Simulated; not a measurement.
**Run report: CH7GaSSi, molecular dynamics (part 1 of 2)**

The run: molecular dynamics of CH7GaSSi, SMILES C[SiH2][S][GaH2]. Method and program: RKS revPBE-d3bj/6-31G*.

The geometry comes from this level: PBE0-D4/def2-TZVP. Figures and captions count atoms from 1; the log counts them from 0 in places.

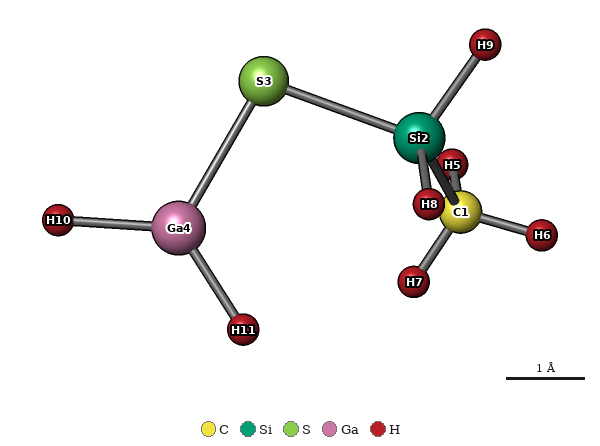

Fig. 1: The structure as given in the input (ball-and-stick view, seen at a tilt; atoms are numbered from 1 in the order of the input). Sticks mark near contacts. Bond lengths as drawn: C–H 1.09 Å, C–Si 1.86 Å, Ga–H 1.56 Å, Ga–S 2.20 Å, H–Si 1.49 Å and S–Si 2.14 Å.

### Key numbers

- outcome: finished
- mean temperature over the second half: 147 K
- trajectory: 20 steps, 40 fs
- ensemble: nvt_nose_hoover
- temperature in the input: 300 K
- time step: 2 fs
- potential energy (last step): −72227.8179 eV
- mean-field energy (last step): −72227.2082 eV
- dispersion energy (last step): −0.6097 eV
- SCF solution under orbital rotations (last step): stable
- largest force (length of the vector) (last step): 1.076 eV/Å
- dipole moment (last step): 1.88 D
- hardware: 2 CPU threads, shared host
- wall time: 39 s (CPU time 75 s)
- peak memory: 0.56 GiB

### Notes

So short a trajectory is not equilibrated. The temperature stays far from the 300 K of the thermostat over the second half: the run isn't equilibrated.

### Input file
```yaml
crystal:
  periodic: [false, false, false]
  atoms:
    - {symbol: C, position_ang: [-0.283344, 1.602308, -0.384134]}
    - {symbol: Si, position_ang: [0.861446, 0.186321, -0.787299]}
    - {symbol: S, position_ang: [1.393290, -0.940436, 0.958299]}
    - {symbol: Ga, position_ang: [-0.522247, -1.953450, 1.333064]}
    - {symbol: H, position_ang: [0.160954, 2.252641, 0.372197]}
    - {symbol: H, position_ang: [-0.481875, 2.197343, -1.279818]}
    - {symbol: H, position_ang: [-1.238015, 1.232077, -0.003408]}
    - {symbol: H, position_ang: [0.232645, -0.708540, -1.795164]}
    - {symbol: H, position_ang: [2.144267, 0.694968, -1.339342]}
    - {symbol: H, position_ang: [-0.557252, -2.907281, 2.565961]}
    - {symbol: H, position_ang: [-1.709868, -1.655931, 0.359654]}
basis:
  gaussian: {orbitals: "6-31G*"}
hamiltonian: {xc: {name: revPBE}, dispersion: d3bj}
md: {timestep: 2 fs, n_steps: 20, ensemble: nvt_nose_hoover, temperature: 300, initial_velocities: maxwell_boltzmann, seed: 813}
```

Launch command:
```bash
dft run in.yaml --threads 2 --pin off --events-out ev --progress --plain --max-ram 32768MiB --backend cpu
```

### Log
```
Functional definition: revPBE
  name "revPBE"
  cite "Zhang & Yang, Phys. Rev. Lett. 80, 890 (1998) doi:10.1103/PhysRevLett.80.890"
  cite "Perdew, Burke & Ernzerhof, Phys. Rev. Lett. 77, 3865 (1996) doi:10.1103/PhysRevLett.77.3865"
  parameter kappa = 1.245
  parameter beta = 0.06672455060314922
  exchange = pbe_x(kappa = kappa, mu = beta*pi^2/3)
  correlation = pbe_c(beta = beta)
1291 factors; their error is unknown
mean field evaluation 1: about -72220.8518 eV, gradient 5.5e1 eV
mean field evaluation 2: about -72209.4908 eV, gradient 8.6e1 eV
mean field evaluation 4: about -72227.3371 eV, gradient 6.9e0 eV
mean field evaluation 8: about -72227.4030 eV, gradient 1.8e-1 eV
mean field evaluation 16: about -72227.4031 eV, gradient 1.5e-5 eV
mean field -72227.40305487 eV, -2654.3081047742 hartree, gradient 1.5e-5 eV, S^2 0.000000; 0 other end points of the search recorded, 0 dependent functions left out
the calculation of the forces begins
reference -72227.40311609 eV, -2654.3081070242 hartree; 37, 37 occupied and 65, 65 virtual orbitals, 1291 factors
md step     0: t =     0.00 fs  T =   300.0 K  F+E_penalty+E_count = -72228.03866842 eV  E_kin = 0.349002 eV  conserved = -72227.68966643 eV  (27 SCF iters)
these checks for a lower state are left out or cut short: starts, cluster_reference, orbital_swaps, neighbouring_geometries, increment
1291 factors; their error is unknown
mean field -72227.38621525 eV, -2654.3074859295 hartree, gradient 1.6e-5 eV, S^2 0.000000; 0 other end points of the search recorded, 0 dependent functions left out
[... from here on the field's lines of each further geometry are left out, up to the last ...]
md step     1: t =     2.00 fs  T =   285.7 K  F+E_penalty+E_count = -72228.01845323 eV  E_kin = 0.332420 eV  conserved = -72227.68603447 eV  (28 SCF iters, 3 dispersion substeps)
md step     2: t =     4.00 fs  T =   248.1 K  F+E_penalty+E_count = -72227.97383738 eV  E_kin = 0.288639 eV  conserved = -72227.68521530 eV  (28 SCF iters, 3 dispersion substeps)
md step     3: t =     6.00 fs  T =   211.6 K  F+E_penalty+E_count = -72227.92963162 eV  E_kin = 0.246134 eV  conserved = -72227.68356374 eV  (29 SCF iters, 3 dispersion substeps)
md step     4: t =     8.00 fs  T =   196.1 K  F+E_penalty+E_count = -72227.91059665 eV  E_kin = 0.228189 eV  conserved = -72227.68257249 eV  (29 SCF iters, 3 dispersion substeps)
md step     5: t =    10.00 fs  T =   200.5 K  F+E_penalty+E_count = -72227.92070660 eV  E_kin = 0.233308 eV  conserved = -72227.68772281 eV  (29 SCF iters, 3 dispersion substeps)
md step     6: t =    12.00 fs  T =   188.0 K  F+E_penalty+E_count = -72227.90226219 eV  E_kin = 0.218681 eV  conserved = -72227.68412198 eV  (30 SCF iters, 3 dispersion substeps)
md step     7: t =    14.00 fs  T =   177.9 K  F+E_penalty+E_count = -72227.88974971 eV  E_kin = 0.206988 eV  conserved = -72227.68357061 eV  (30 SCF iters, 3 dispersion substeps)
md step     8: t =    16.00 fs  T =   187.8 K  F+E_penalty+E_count = -72227.90165492 eV  E_kin = 0.218502 eV  conserved = -72227.68429954 eV  (29 SCF iters, 3 dispersion substeps)
md step     9: t =    18.00 fs  T =   205.6 K  F+E_penalty+E_count = -72227.92396459 eV  E_kin = 0.239132 eV  conserved = -72227.68641153 eV  (30 SCF iters, 3 dispersion substeps)
md step    10: t =    20.00 fs  T =   204.0 K  F+E_penalty+E_count = -72227.92337456 eV  E_kin = 0.237312 eV  conserved = -72227.68815456 eV  (29 SCF iters, 3 dispersion substeps)
md step    11: t =    22.00 fs  T =   174.8 K  F+E_penalty+E_count = -72227.88325122 eV  E_kin = 0.203314 eV  conserved = -72227.68256227 eV  (29 SCF iters, 3 dispersion substeps)
md step    12: t =    24.00 fs  T =   158.9 K  F+E_penalty+E_count = -72227.86673842 eV  E_kin = 0.184857 eV  conserved = -72227.68504275 eV  (30 SCF iters, 3 dispersion substeps)
md step    13: t =    26.00 fs  T =   149.8 K  F+E_penalty+E_count = -72227.85566221 eV  E_kin = 0.174293 eV  conserved = -72227.68509708 eV  (30 SCF iters, 3 dispersion substeps)
md step    14: t =    28.00 fs  T =   139.5 K  F+E_penalty+E_count = -72227.84228198 eV  E_kin = 0.162310 eV  conserved = -72227.68430006 eV  (28 SCF iters, 3 dispersion substeps)
md step    15: t =    30.00 fs  T =   133.7 K  F+E_penalty+E_count = -72227.83673256 eV  E_kin = 0.155492 eV  conserved = -72227.68620766 eV  (30 SCF iters, 3 dispersion substeps)
md step    16: t =    32.00 fs  T =   125.5 K  F+E_penalty+E_count = -72227.82196879 eV  E_kin = 0.145986 eV  conserved = -72227.68162605 eV  (30 SCF iters, 3 dispersion substeps)
md step    17: t =    34.00 fs  T =   140.0 K  F+E_penalty+E_count = -72227.84286432 eV  E_kin = 0.162832 eV  conserved = -72227.68644459 eV  (30 SCF iters, 3 dispersion substeps)
md step    18: t =    36.00 fs  T =   144.5 K  F+E_penalty+E_count = -72227.84770594 eV  E_kin = 0.168068 eV  conserved = -72227.68695055 eV  (30 SCF iters, 3 dispersion substeps)
md step    19: t =    38.00 fs  T =   127.7 K  F+E_penalty+E_count = -72227.82349220 eV  E_kin = 0.148580 eV  conserved = -72227.68315731 eV  (30 SCF iters, 3 dispersion substeps)
the calculation of the forces begins
reference -72227.20815119 eV, -2654.3009421962 hartree; 37, 37 occupied and 65, 65 virtual orbitals, 1291 factors
1291 factors; their error is unknown
mean field evaluation 192: about -72227.2081 eV, gradient 1.9e-2 eV
mean field -72227.20809004 eV, -2654.3009399490 hartree, gradient 2.0e-5 eV, S^2 0.000000; 1 other end points of the search recorded, 0 dependent functions left out
the calculation of the forces begins
reference -72227.20815119 eV, -2654.3009421962 hartree; 37, 37 occupied and 65, 65 virtual orbitals, 1291 factors
md step    20: t =    40.00 fs  T =   120.9 K  F+E_penalty+E_count = -72227.81779314 eV  E_kin = 0.140670 eV  conserved = -72227.68629203 eV  (29 SCF iters, 3 dispersion substeps)
```

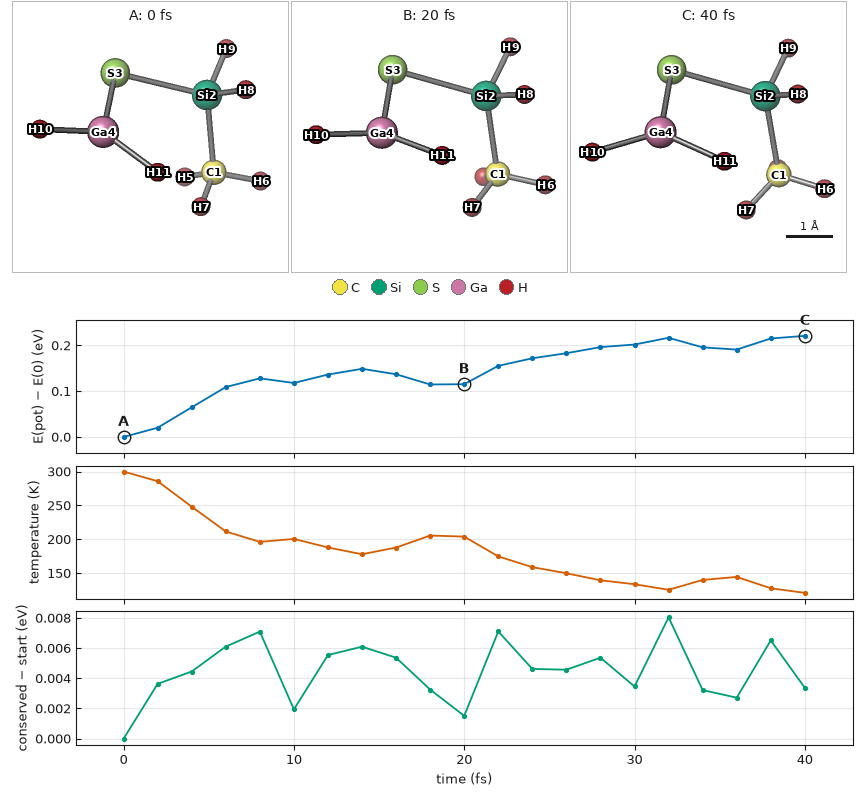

Fig. 2: Frames of the molecular dynamics (ball-and-stick, seen at a tilt) above the curves, on which the letters mark them. The trajectory kept here has 21 frames over 40 fs. The temperature starts at 300 K, ranges from 121 to 300 K and averages 147 K over the second half. The potential energy ends 0.221 eV above its first value. The conserved quantity stays within 0.008 eV. After an unweighted best fit of the last frame on the first, the root-mean-square displacement is 0.37 Å, and H7 has moved furthest (0.64 Å).

```
Total energy: -72227.81785429 eV, -2654.3233483716 hartree
Atom 0 at    -0.299564     1.775939    -0.478604 Å, force     0.926030    -0.395404     0.378283 eV/Å
Atom 1 at     0.846083     0.231338    -0.773152 Å, force    -0.453302    -0.207914     0.256620 eV/Å
Atom 2 at     1.470770    -0.965854     0.977522 Å, force    -0.633067     0.136045    -0.128809 eV/Å
Atom 3 at    -0.546024    -2.002848     1.339813 Å, force     0.050496     0.882201    -0.372687 eV/Å
Atom 4 at     0.343312     2.668530    -0.346567 Å, force    -0.128067    -0.113117     0.214180 eV/Å
Atom 5 at    -0.866644     1.941998    -1.391092 Å, force    -0.420788    -0.008810    -0.440756 eV/Å
Atom 6 at    -0.989225     1.675952     0.379912 Å, force     0.110358    -0.009996    -0.133642 eV/Å
Atom 7 at     0.119406    -0.766016    -1.648642 Å, force     0.132165     0.261365    -0.058573 eV/Å
Atom 8 at     2.114996     0.701602    -1.418178 Å, force     0.001088    -0.035023    -0.049978 eV/Å
Atom 9 at    -0.770500    -2.382758     2.863729 Å, force     0.008257    -0.242068    -0.225000 eV/Å
Atom 10 at    -1.598827    -1.831985     0.094239 Å, force     0.406830    -0.267279     0.560362 eV/Å
Dipole moment:    -0.359726     0.095178    -0.118553 e Å
```

### Trajectory as extended XYZ (Å, eV, eV/Å), 21 frames, from step=0 to step=20
```
11
Properties=species:S:1:pos:R:3:forces:R:3 step=0 time_fs=0.0 energy=-72228.03867 temperature=300.0
C    -0.2833    1.6023   -0.3841   -0.0544   0.0642   0.0174
Si    0.8614    0.1863   -0.7873    0.0542  -0.0683  -0.2281
S     1.3933   -0.9404    0.9583    0.4507  -0.0979   0.3413
Ga   -0.5222   -1.9534    1.3331   -0.2016  -0.0859   0.0279
H     0.1610    2.2526    0.3722    0.1334   0.2322   0.2549
H    -0.4819    2.1973   -1.2798   -0.0747   0.2185  -0.2938
H    -1.2380    1.2321   -0.0034   -0.3204  -0.1162   0.1359
H     0.2326   -0.7085   -1.7952   -0.0943  -0.1514  -0.1891
H     2.1443    0.6950   -1.3393    0.2299   0.0815  -0.1014
H    -0.5573   -2.9073    2.5660    0.0227  -0.1228   0.1755
H    -1.7099   -1.6559    0.3597   -0.1456   0.0462  -0.1405
11
Properties=species:S:1:pos:R:3:forces:R:3 step=1 time_fs=2.0 energy=-72228.01845 temperature=285.7
C    -0.2801    1.6031   -0.3864   -0.4636   0.5752  -1.0429
Si    0.8576    0.1944   -0.7872    0.3644  -0.3389  -0.1424
S     1.4029   -0.9425    0.9587    0.2289  -0.0839   0.3240
Ga   -0.5250   -1.9548    1.3345   -0.4369  -0.1254  -0.2849
H     0.1694    2.2820    0.3273    0.2722   0.4652   0.4202
H    -0.5042    2.1726   -1.3336    0.1407  -0.2448   0.5712
H    -1.2372    1.2636    0.0155   -0.2871  -0.2006   0.1460
H     0.2011   -0.7159   -1.7649   -0.0300  -0.0947  -0.2316
H     2.1755    0.6764   -1.3211   -0.0732   0.0429  -0.0880
H    -0.5683   -2.9255    2.5662    0.0161  -0.0177   0.1100
H    -1.7344   -1.7239    0.3004    0.2684   0.0225   0.2185
11
Properties=species:S:1:pos:R:3:forces:R:3 step=2 time_fs=4.0 energy=-72227.97384 temperature=248.1
C    -0.2784    1.6058   -0.3920   -0.7083   1.0948  -0.6378
Si    0.8543    0.2020   -0.7873    0.5913  -0.6807  -0.1298
S     1.4129   -0.9446    0.9595    0.0169  -0.0643   0.2918
Ga   -0.5280   -1.9562    1.3358   -0.5363  -0.2475  -0.4524
H     0.1882    2.3291    0.2986   -0.0294   0.0198  -0.0508
H    -0.5211    2.1385   -1.3655    0.1868  -0.2599   0.7753
H    -1.2474    1.2875    0.0399    0.1911  -0.0997  -0.0305
H     0.1684   -0.7269   -1.7435    0.0990   0.0544  -0.1635
H     2.2039    0.6595   -1.3063   -0.3539   0.0150  -0.0795
H    -0.5786   -2.9444    2.5706    0.0142   0.1136   0.0075
H    -1.7486   -1.7910    0.2494    0.5287   0.0544   0.4698
11
Properties=species:S:1:pos:R:3:forces:R:3 step=3 time_fs=6.0 energy=-72227.92963 temperature=211.6
C    -0.2790    1.6120   -0.3997   -0.5513   1.1810   0.3917
Si    0.8518    0.2087   -0.7876    0.6328  -0.9960  -0.0567
S     1.4228   -0.9469    0.9607   -0.1813  -0.0428   0.2501
Ga   -0.5313   -1.9578    1.3369   -0.4532  -0.3831  -0.4778
H     0.2060    2.3770    0.2679   -0.3155  -0.4381  -0.4178
H    -0.5308    2.0944   -1.3678    0.0075   0.1355   0.1734
H    -1.2503    1.3076    0.0632    0.4953  -0.0375  -0.1471
H     0.1395   -0.7358   -1.7283    0.2237   0.2007  -0.0790
H     2.2188    0.6431   -1.2945   -0.4623   0.0358  -0.1191
H    -0.5885   -2.9590    2.5754    0.0185   0.2210  -0.0672
H    -1.7426   -1.8560    0.2165    0.5858   0.1234   0.5495
11
Properties=species:S:1:pos:R:3:forces:R:3 step=4 time_fs=8.0 energy=-72227.91060 temperature=196.1
C    -0.2813    1.6219   -0.4061   -0.1135   0.7569   0.9380
Si    0.8502    0.2140   -0.7879    0.4873  -1.1733   0.1203
S     1.4326   -0.9491    0.9622   -0.3622  -0.0213   0.2061
Ga   -0.5348   -1.9596    1.3377   -0.1906  -0.4740  -0.3858
H     0.2116    2.4082    0.2211   -0.2606  -0.3713  -0.2894
H    -0.5403    2.0555   -1.3634   -0.2556   0.5435  -0.6470
H    -1.2343    1.3262    0.0809    0.2977  -0.1001  -0.0502
H     0.1192   -0.7370   -1.7162    0.2797   0.2593  -0.0514
H     2.2160    0.6281   -1.2872   -0.3539   0.1055  -0.2085
H    -0.5976   -2.9651    2.5775    0.0268   0.2718  -0.0732
H    -1.7142   -1.9163    0.2046    0.4450   0.2030   0.4412
11
Properties=species:S:1:pos:R:3:forces:R:3 step=5 time_fs=10.0 energy=-72227.92071 temperature=200.5
C    -0.2840    1.6343   -0.4095    0.0761   0.3271  -0.0192
Si    0.8492    0.2178   -0.7881    0.2456  -1.1667   0.3618
S     1.4419   -0.9515    0.9639   -0.5208   0.0025   0.1612
Ga   -0.5385   -1.9616    1.3382    0.2357  -0.4877  -0.1824
H     0.2073    2.4251    0.1633    0.1055   0.2081   0.2027
H    -0.5595    2.0374   -1.3837   -0.2510   0.4042  -0.4288
H    -1.2068    1.3410    0.0967   -0.1998  -0.2096   0.1823
H     0.1095   -0.7283   -1.7060    0.2405   0.1987  -0.1008
H     2.1996    0.6171   -1.2879   -0.0910   0.1983  -0.3181
H    -0.6057   -2.9608    2.5769    0.0356   0.2571  -0.0007
H    -1.6687   -1.9688    0.2096    0.1237   0.2680   0.1419
```

Hardware: 2 threads of AMD EPYC 7R13. The machine was shared, and the program was a development build.
